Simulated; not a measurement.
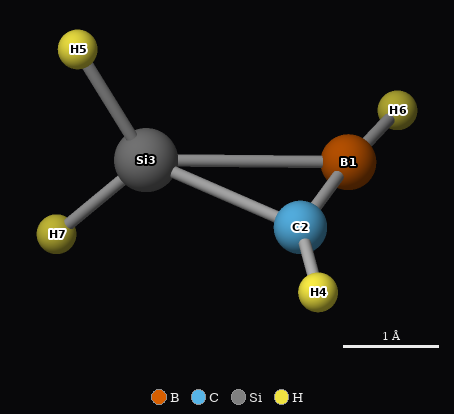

Figure 1. The structure (ball-and-stick view, seen at a tilt; atoms are numbered from 1 in the order of the input). Bond lengths as drawn: B–C 1.34 Å, B–H 1.17 Å, B–Si 2.18 Å, C–H 1.12 Å, C–Si 1.86 Å and H–Si 1.44 to 1.56 Å.

## Single-point calculation of CH4BSi

The run: single-point calculation of CH4BSi, multiplicity 2. Method and program: UKS PBE0-D4/def2-TZVPP.

The geometry is a randomly displaced structure. Figures and captions count atoms from 1; the log counts them from 0 in places.

Input file:
```yaml
crystal:
  periodic: [false, false, false]
  atoms:
    - {symbol: B, position_ang: [-0.643751, -0.269821, 1.084085]}
    - {symbol: C, position_ang: [-0.598561, -0.803412, -0.143122]}
    - {symbol: Si, position_ang: [0.606197, 0.575657, -0.486411]}
    - {symbol: H, position_ang: [-0.950177, -1.600751, -0.843428]}
    - {symbol: H, position_ang: [0.225194, 1.836695, -1.321659]}
    - {symbol: H, position_ang: [-0.723262, 0.115174, 2.181846]}
    - {symbol: H, position_ang: [2.028882, 0.351862, -0.520091]}
basis:
  gaussian: {orbitals: def2-TZVPP}
magnetization: {spin_polarized: true, initial_magnetization: 1}
hamiltonian: {xc: pbe0, dispersion: d4}
output: {forces: true, orbitals: {seedname: orbitals}}
```

Run on 2 threads of Arm Neoverse N1, 77 GiB of memory available, shared host.

Run as:
```bash
dft run in.yaml --threads 2 --pin off --events-out ev --progress --plain --max-ram 4352MiB
```

Output:
```
Functional definition: PBE0
  name "PBE0"
  cite "Adamo & Barone, J. Chem. Phys. 110, 6158 (1999) doi:10.1063/1.478522"
  cite "Perdew, Burke & Ernzerhof, Phys. Rev. Lett. 77, 3865 (1996) doi:10.1103/PhysRevLett.77.3865"
  parent pbe
  parameter a = 0.25
  parameter kappa = 0.804
  parameter beta = 0.06672455060314922
  exchange = (1 - a)*pbe_x(kappa = kappa, mu = beta*pi^2/3) + a*exact_x
  correlation = pbe_c(beta = beta)
876 factors; their error is unknown
mean field evaluation 1: about -9640.1758 eV, gradient 4.0e1 eV
mean field evaluation 2: about -9619.7963 eV, gradient 6.2e1 eV
mean field evaluation 4: about -9648.0362 eV, gradient 3.7e0 eV
mean field evaluation 8: about -9648.1190 eV, gradient 2.4e-1 eV
mean field evaluation 16: about -9648.1359 eV, gradient 4.8e-4 eV
mean field -9648.13588795 eV, -354.5624541407 hartree, gradient 6.7e-5 eV, S^2 0.755305; 0 other end points of the search recorded, 0 dependent functions left out
the calculation of the forces begins
reference -9648.13592061 eV, -354.5624553410 hartree; 15, 14 occupied and 145, 146 virtual orbitals, 876 factors
Total energy: -9648.23092330 eV, -354.5659466255 hartree
Atom 0 at    -0.643751    -0.269821     1.084085 Å, force     0.023778     0.713889     1.507394 eV/Å
Atom 1 at    -0.598561    -0.803412    -0.143122 Å, force     0.010270    -1.262288    -2.636402 eV/Å
Atom 2 at     0.606197     0.575657    -0.486411 Å, force    -1.409560     0.626229    -0.488598 eV/Å
Atom 3 at    -0.950177    -1.600751    -0.843428 Å, force     0.435554     0.955387     0.735253 eV/Å
Atom 4 at     0.225194     1.836695    -1.321659 Å, force     0.213629    -0.964603     0.622327 eV/Å
Atom 5 at    -0.723262     0.115174     2.181846 Å, force    -0.063041     0.098771     0.279209 eV/Å
Atom 6 at     2.028882     0.351862    -0.520091 Å, force     0.789369    -0.167384    -0.019182 eV/Å
Dipole moment:     0.081846     0.027329    -0.072954 e Å
```

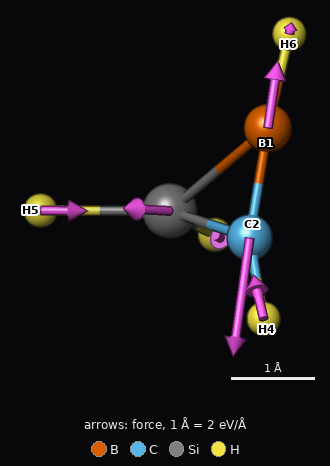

Figure 2. Forces on the atoms as pink arrows (ball-and-stick view, seen at a tilt; atoms are numbered from 1 in the order of the input). The largest act on C2 (2.92 eV/Å); B1 (1.67 eV/Å); Si3 (1.62 eV/Å); H4 (1.28 eV/Å), among others. The geometry is not a stationary point of this energy.

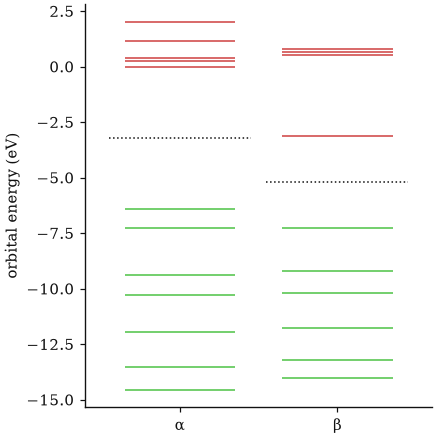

Figure 3. Orbital energies near the frontier for α and β spins; the dotted line parts filled from empty levels, and levels within 0.02 eV of each other stand side by side. α: highest filled −6.40 eV, lowest empty −0.03 eV, 6.37 eV apart; β: highest filled −7.27 eV, lowest empty −3.14 eV, 4.13 eV apart.

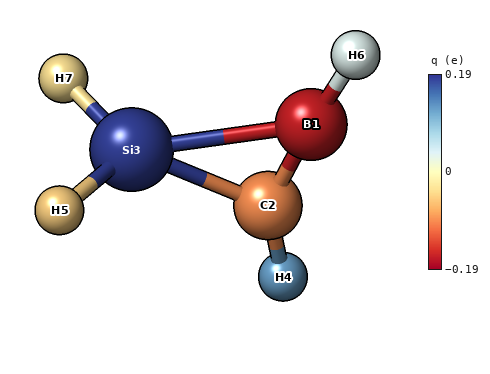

Figure 4. Mulliken charges, as the colour of each atom (ball-and-stick view, seen at an oblique angle; atoms are numbered from 1 in the order of the input). By element: B −0.16, C −0.09, Si +0.18 and H −0.05 to +0.12 e.

Summary:

- outcome: converged
- total energy: −9648.2309 eV
- mean-field energy: −9648.1359 eV
- dispersion energy: −0.0950 eV
- ⟨S²⟩: 0.755
- SCF solution under orbital rotations: stable
- HOMO (either spin): −6.40 eV
- LUMO (either spin): −3.14 eV
- largest force (length of the vector): 2.923 eV/Å
- dipole moment: 0.54 D
- wall time: 7 s (CPU time 13 s)
- peak memory: 0.32 GiB
